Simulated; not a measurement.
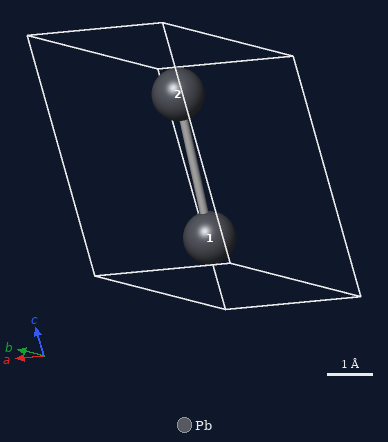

The structure (ball-and-stick view of the reduced cell, seen at an oblique angle; atoms are numbered from 1 in the order of the input).

Run report: Pb, phonon calculation

Pb (C2/m, 2 atoms in the cell), computed with DFT, PBEsol, all-electron LAPW, scalar-relativistic; harmonic phonons by finite displacements, no spin polarisation.

The structure derives from a Materials Project entry. It belongs to a series of runs on one base structure; here: volume scaled by 0.980. Figures and captions count atoms from 1; the log counts them from 0 in places.

**The input**
```yaml
crystal:
  lattice:
    - [3.04851346989, -1.71070528405, -0.43699819484]
    - [3.04851346989, 1.71070528405, -0.43699819484]
    - [-2.99894628326, 0.0, 6.0652022463]
  atoms:
    - { symbol: Pb, position: [0.0, 0.0, 0.25] }
    - { symbol: Pb, position: [1.0, 1.0, 0.75] }
kpoints:
  mp_grid: { grid: [10, 10, 6] }
scf:
  occupations: { method: fermi_dirac, width: 0.05 }
hamiltonian:
  xc: pbesol
  pseudopotentials: { kind: all_electron, lapw: { basis_error: 0.0005 } }
phonons:
  supercell: [1, 1, 1]
```

Run on 1 thread of Arm Neoverse V1, 24 GiB of memory available, shared host.

Command:
```bash
dft run input.yaml --threads 1 --pin off --max-ram 3072MiB --backend cpu --events-out ev --progress --plain --runs-dir out
```

**The program's output**
```
LAPW: plane waves up to 7.180 Å⁻¹, error target 5.0e-4 eV per atom; small_component_spin mean_spin; Pb in spheres of 1.641 Å, 36 of its electrons in bands, Dirac shells [] (how accurate: hamiltonian.pseudopotentials.lapw.basis_error, Limitations)
Engine: dft, aarch64-unknown-linux-gnu
Pseudopotentials: kind: all_electron
Pseudopotential: Pb, LAPW, valence charge 36, lapw/all_electron/scalar/gaussian/Pb, Koelling and Harmon's equation, gaussian nucleus
Functional definition: PBEsol
  exchange = pbesol_x
  correlation = pbesol_c
Crystal: 2 atoms, lattice volume = 58.777 Å³
Basis set: ecut = 196.42008407994211 eV, 353 PW (Γ), FFT grids on a1−a2, a2, a1+a3, exchange–correlation at level 2
Bands: 44, of which v1, the nominal top of the filled ones, is band 36 counted from 1 (35 counted from 0)
Symmetry: 8 space group operations
k-points: 172 of 600
Non-local potential: Pb, projectors of the file, none
Initial density: superposition of atomic densities (chi_scale 0.1, normalization cell)
Initial wavefunctions: plane waves of lowest kinetic energy (no species holds an atomic orbital)
Functional: x = pbesol(κ = 0.804, μ = 0.12345679012345678), c = pbesol(β = 0.046)
iter 1 solved again at ethr=1.43e-5 eV; its pass at ethr=1.00e-1 eV (dr2=1.03e-2 eV) is discarded
SCF iter   1: F=—  HF=-1135830.353736 eV  |F-HF|=—  |Δ(HF+E_count)|=         —  Δρ=4.60e-3  dr2=1.04e-2  ethr=1.43e-5  ⟨swp⟩=3.5  Hψ=49217  notcnv=0
preconditioner: auto → LDOS  [metal: Δε(μ)=0.045 eV  Ē_g=19.815 eV  σ=0.050 eV  W_gap=0.22  n_scr=26 (ndim 8)  ℏωp=25.6 eV  f_vac=0.023  D(μ)=0.74/eV (n_scr^D=2)  β→1.0]
iter 2 solved again at ethr=2.14e-7 eV; its pass at ethr=1.43e-5 eV (dr2=1.54e-4 eV) is discarded
SCF iter   2: F=—  HF=-1135830.343459 eV  |F-HF|=—  |Δ(HF+E_count)|=   1.03e-2  Δρ=6.04e-4  dr2=1.54e-4  ethr=2.14e-7  ⟨swp⟩=2.0  Hψ=38717  notcnv=0
SCF iter   3: F=—  HF=-1135830.324669 eV  |F-HF|=—  |Δ(HF+E_count)|=   1.88e-2  Δρ=6.97e-4  dr2=2.37e-4  ethr=2.14e-7  ⟨swp⟩=3.0  Hψ=24655  notcnv=0
SCF iter   4: F=—  HF=-1135830.323549 eV  |F-HF|=—  |Δ(HF+E_count)|=   1.12e-3  Δρ=2.26e-4  dr2=2.49e-5  ethr=2.14e-7  ⟨swp⟩=2.0  Hψ=22217  notcnv=0
SCF iter   5: F=—  HF=-1135830.323531 eV  |F-HF|=—  |Δ(HF+E_count)|=   1.88e-5  Δρ=5.48e-5  dr2=1.40e-6  ethr=3.46e-8  ⟨swp⟩=2.0  Hψ=22217  notcnv=0
SCF iter   6: F=—  HF=-1135830.323532 eV  |F-HF|=—  |Δ(HF+E_count)|=   1.22e-6  Δρ=5.36e-6  dr2=1.21e-8  ethr=1.94e-9  ⟨swp⟩=2.0  Hψ=22217  notcnv=0
SCF iter   7: F=-1135830.323532 eV  HF=-1135830.323532 eV  |F-HF|=6.98e-10  |Δ(HF+E_count)|=   1.16e-8  Δρ=4.38e-7  dr2=6.05e-11  ethr=1.69e-11  ⟨swp⟩=2.9  Hψ=22589  notcnv=0
SCF 1 converged in 7 iterations: F = -1135830.323532 eV  dr2 = 6.05e-11
Symmetry: 2 space group operations
k-points: 172 of 600 (time reversal used)
Initial density: handed on by an earlier stage of this run
Initial wavefunctions: plane waves of lowest kinetic energy (no species holds an atomic orbital; no wavefunctions were taken with the density)
iter 1 solved again at ethr=4.76e-9 eV; its pass at ethr=1.00e-1 eV (dr2=3.43e-6 eV) is discarded
SCF iter   1: F=—  HF=-1135830.323495 eV  |F-HF|=—  |Δ(HF+E_count)|=         —  Δρ=5.41e-5  dr2=3.13e-6  ethr=4.76e-9  ⟨swp⟩=6.2  Hψ=66140  notcnv=0
preconditioner: auto → LDOS  [metal: Δε(μ)=0.015 eV  Ē_g=20.034 eV  σ=0.050 eV  W_gap=0.07  n_scr=26 (ndim 8)  ℏωp=25.6 eV  f_vac=0.022  D(μ)=0.76/eV (n_scr^D=2)  β→1.0]
SCF iter   2: F=—  HF=-1135830.323495 eV  |F-HF|=—  |Δ(HF+E_count)|=   4.33e-8  Δρ=2.49e-5  dr2=1.50e-6  ethr=4.34e-9  ⟨swp⟩=2.9  Hψ=22490  notcnv=0
SCF iter   3: F=—  HF=-1135830.323495 eV  |F-HF|=—  |Δ(HF+E_count)|=   3.32e-7  Δρ=1.16e-5  dr2=4.11e-7  ethr=2.08e-9  ⟨swp⟩=2.8  Hψ=22403  notcnv=0
iter 4 solved again at ethr=4.78e-11 eV; its pass at ethr=5.71e-10 eV (dr2=3.44e-8 eV) is discarded
SCF iter   4: F=—  HF=-1135830.323495 eV  |F-HF|=—  |Δ(HF+E_count)|=   1.35e-7  Δρ=3.44e-6  dr2=3.44e-8  ethr=4.78e-11  ⟨swp⟩=2.0  Hψ=37554  notcnv=0
SCF iter   5: F=—  HF=-1135830.323495 eV  |F-HF|=—  |Δ(HF+E_count)|=   1.00e-8  Δρ=7.05e-7  dr2=1.24e-9  ethr=4.78e-11  ⟨swp⟩=2.0  Hψ=22217  notcnv=0
SCF iter   6: F=-1135830.323495 eV  HF=-1135830.323495 eV  |F-HF|=6.98e-10  |Δ(HF+E_count)|=   2.10e-9  Δρ=9.90e-8  dr2=1.57e-11  ethr=3.59e-12 (applied; sched 1.72e-12)  ⟨swp⟩=2.0  Hψ=22217  notcnv=0
SCF 2 converged in 6 iterations: F = -1135830.323495 eV  dr2 = 1.57e-11
Symmetry: 1 space group operations
k-points: 304 of 600 (time reversal used)
iter 1 solved again at ethr=6.04e-8 eV; its pass at ethr=1.00e-1 eV (dr2=4.35e-5 eV) is discarded
SCF iter   1: F=—  HF=-1135830.323461 eV  |F-HF|=—  |Δ(HF+E_count)|=         —  Δρ=1.09e-4  dr2=4.32e-5  ethr=6.04e-8  ⟨swp⟩=5.1  Hψ=106180  notcnv=0
preconditioner: auto → LDOS  [metal: Δε(μ)=0.014 eV  Ē_g=20.034 eV  σ=0.050 eV  W_gap=0.07  n_scr=26 (ndim 8)  ℏωp=25.6 eV  f_vac=0.022  D(μ)=0.76/eV (n_scr^D=2)  β→1.0]
SCF iter   2: F=—  HF=-1135830.323468 eV  |F-HF|=—  |Δ(HF+E_count)|=   6.99e-6  Δρ=1.42e-4  dr2=5.37e-5  ethr=5.99e-8  ⟨swp⟩=3.0  Hψ=39955  notcnv=0
iter 3 solved again at ethr=1.21e-9 eV; its pass at ethr=5.99e-8 eV (dr2=8.71e-7 eV) is discarded
SCF iter   3: F=—  HF=-1135830.323451 eV  |F-HF|=—  |Δ(HF+E_count)|=   1.72e-5  Δρ=1.55e-5  dr2=8.68e-7  ethr=1.21e-9  ⟨swp⟩=2.0  Hψ=66424  notcnv=0
SCF iter   4: F=—  HF=-1135830.323450 eV  |F-HF|=—  |Δ(HF+E_count)|=   4.29e-7  Δρ=2.02e-6  dr2=1.76e-9  ethr=1.21e-9  ⟨swp⟩=2.0  Hψ=39282  notcnv=0
SCF iter   5: F=-1135830.323450 eV  HF=-1135830.323450 eV  |F-HF|=6.98e-10  |Δ(HF+E_count)|=  6.98e-10  Δρ=4.82e-7  dr2=1.63e-10  ethr=3.59e-12 (applied; sched 2.44e-12)  ⟨swp⟩=2.1  Hψ=39301  notcnv=0
SCF 3 converged in 5 iterations: F = -1135830.323450 eV  dr2 = 1.63e-10
SCF converged after 7 iterations
Free energy (F): -1135830.323532 eV
Harris-Foulkes:  -1135830.323532 eV  (|F-HF|=6.98e-10)
Internal energy: -1135830.317067 eV  (E = F + TS)
E sigma→0 (E₀):  -1135830.320299 eV
Entropy (-TS):   -0.006465 eV (-3.232 meV/atom)
Fermi energy:    16.123644 eV
--- Per-component energies (eV) ---
  E_band       = -4358.962286
  E_kinetic    = 1309465.041494
  E_xc         = -20855.838532
  E_electrostatic = -2424439.520029  (all electrons and nuclei)
  E_smearing   = -0.006465  (= −TS)
  E_closure    = 0.000000  (closes the sum)
  E_atoms      = -1135822.357311  (free atoms, spherical and without spin; not in F)
  Σ components = -1135830.323532   (vs F -1135830.323532, Δ=0.00e0)
  Basis errors (estimates in eV, not in F): energy 1.2e-4 per atom: plane waves 1.2e-4 (6.3e-5 summed), levels above the bands 3.2e-99, relativity 1.5e-9, radial functions 7.7e-7, core shells 9.4e-9; eigenvalues (radial functions only) 7.6e-6; not estimated: angular momenta, meshes, grids; target (lapw.basis_error) 5.0e-4; muffin-tin radii Pb 1.641 Å
--- Forces (eV/Å), atoms counted from 1 ---
  atom   1  Pb     0.00000000     0.00000000     0.00000000
  atom   2  Pb     0.00000000     0.00000000     0.00000000
  max |Σ_I F_I| component: 0.00e0 eV/Å
--- Band table (eV; the first three rows and the last of 172) ---
  k-point 0: bands = ["-123.5242", "-123.5241", "-112.5758", "-112.5758", "-112.5756", "-112.5756", "-112.5752", "-112.5752", "-112.5746", "-112.5746", "-112.5744", "-112.5744", "-112.5732", "-112.5732", "-112.5732", "-112.5732", "-65.3095", "-65.3081", "-65.3081", "-65.3043", "-65.3036", "-65.3031", "-0.9849", "-0.9682", "-0.9467", "-0.9105", "-0.8989", "-0.8902", "-0.8090", "-0.7415", "-0.6324", "-0.6082", "4.1237", "8.1334", "11.7742", "21.0834", "22.1071", "23.6015", "23.6254", "24.0441", "25.3114", "25.3231", "25.9359", "27.1856"]
  k-point 1: bands = ["-123.5242", "-123.5241", "-112.5758", "-112.5758", "-112.5756", "-112.5756", "-112.5752", "-112.5752", "-112.5746", "-112.5746", "-112.5744", "-112.5744", "-112.5732", "-112.5732", "-112.5732", "-112.5732", "-65.3094", "-65.3082", "-65.3079", "-65.3045", "-65.3036", "-65.3031", "-0.9719", "-0.9626", "-0.9417", "-0.8985", "-0.8983", "-0.8841", "-0.8096", "-0.7455", "-0.6476", "-0.6291", "4.2665", "7.4852", "12.7220", "21.2191", "22.1888", "22.5218", "23.3984", "23.4669", "25.0756", "25.5593", "25.7191", "27.3421"]
  k-point 2: bands = ["-123.5242", "-123.5241", "-112.5758", "-112.5758", "-112.5756", "-112.5756", "-112.5752", "-112.5752", "-112.5746", "-112.5746", "-112.5744", "-112.5744", "-112.5732", "-112.5732", "-112.5732", "-112.5732", "-65.3090", "-65.3084", "-65.3073", "-65.3053", "-65.3035", "-65.3032", "-0.9502", "-0.9477", "-0.9276", "-0.8994", "-0.8709", "-0.8693", "-0.7991", "-0.7501", "-0.6871", "-0.6843", "4.6962", "6.3827", "14.7169", "19.8353", "21.6046", "22.4194", "22.8296", "23.1406", "24.9849", "25.2299", "26.2882", "27.8185"]
  k-point 171: bands = ["-123.5241", "-123.5241", "-112.5758", "-112.5758", "-112.5756", "-112.5756", "-112.5752", "-112.5752", "-112.5746", "-112.5746", "-112.5744", "-112.5744", "-112.5732", "-112.5732", "-112.5732", "-112.5732", "-65.3109", "-65.3109", "-65.3062", "-65.3062", "-65.3039", "-65.3039", "-1.0136", "-1.0136", "-0.8913", "-0.8913", "-0.7599", "-0.7599", "-0.7321", "-0.7321", "-0.6359", "-0.6359", "8.0282", "8.0282", "13.7664", "13.7664", "16.7780", "16.7780", "19.9662", "19.9662", "23.3058", "23.3058", "28.9064", "28.9064"]
--- Phonons: 2 displaced members + reference (amplitude 0.01 Å, Σ member SCF iterations 11) ---
  symmetry images taken by strict's conditions (phonons.symmetry_images: auto; settled by no image being taken that strict refuses)
  ASR residual: 6.245e-6 → 0.000e0 eV/Å²; symmetrization residual: 1.354e-4 eV/Å²
  largest component of a force at the reference: 0.0e0 eV/Å
  ASR residual per site (eV/Å²): 6.25e-6 6.25e-6
  Γ frequencies (cm⁻¹): 0.00 0.00 0.00 34.12 43.92 86.05
  density of states and harmonic sums: on the 22×22×11 q-mesh, interpolated from the force constants of a 1×1×1 supercell (no non-analytic term)
  largest difference from the sums on the solved wave vectors: F 8.86e-1 eV, S 1.12e-3 and C_V 2.35e-4 eV/K
  zero-point energy: 0.012930 eV/cell   skipped modes (ω ≤ 0): 399, of them read as no rigid motion or as one in doubt: 396 (2.722e-1 modes/cell left out, lowest 0.00 cm⁻¹)   left out of the sums: 4.55e-2 of the cell's modes: C_V's classical limit lies that fraction below 3 k_B per atom; for a crystal, a wire or a layer, F and S can be off by more, and a phonons.interpolated_qmesh denser along its periods is the remedy for the sampling
```

**Key numbers**

- outcome: converged
- space group (tolerance 0.01 Å): C2/m (12)
- electrons in bands (core shells apart): 72
- free energy: −1135830.3235 eV
- Fermi energy: 16.124 eV
- largest force (length of the vector): under 0.001 eV/Å
- wall time: 6.2 min
- peak memory: 0.99 GiB

Spin–orbit coupling is left out, which matters for Pb.
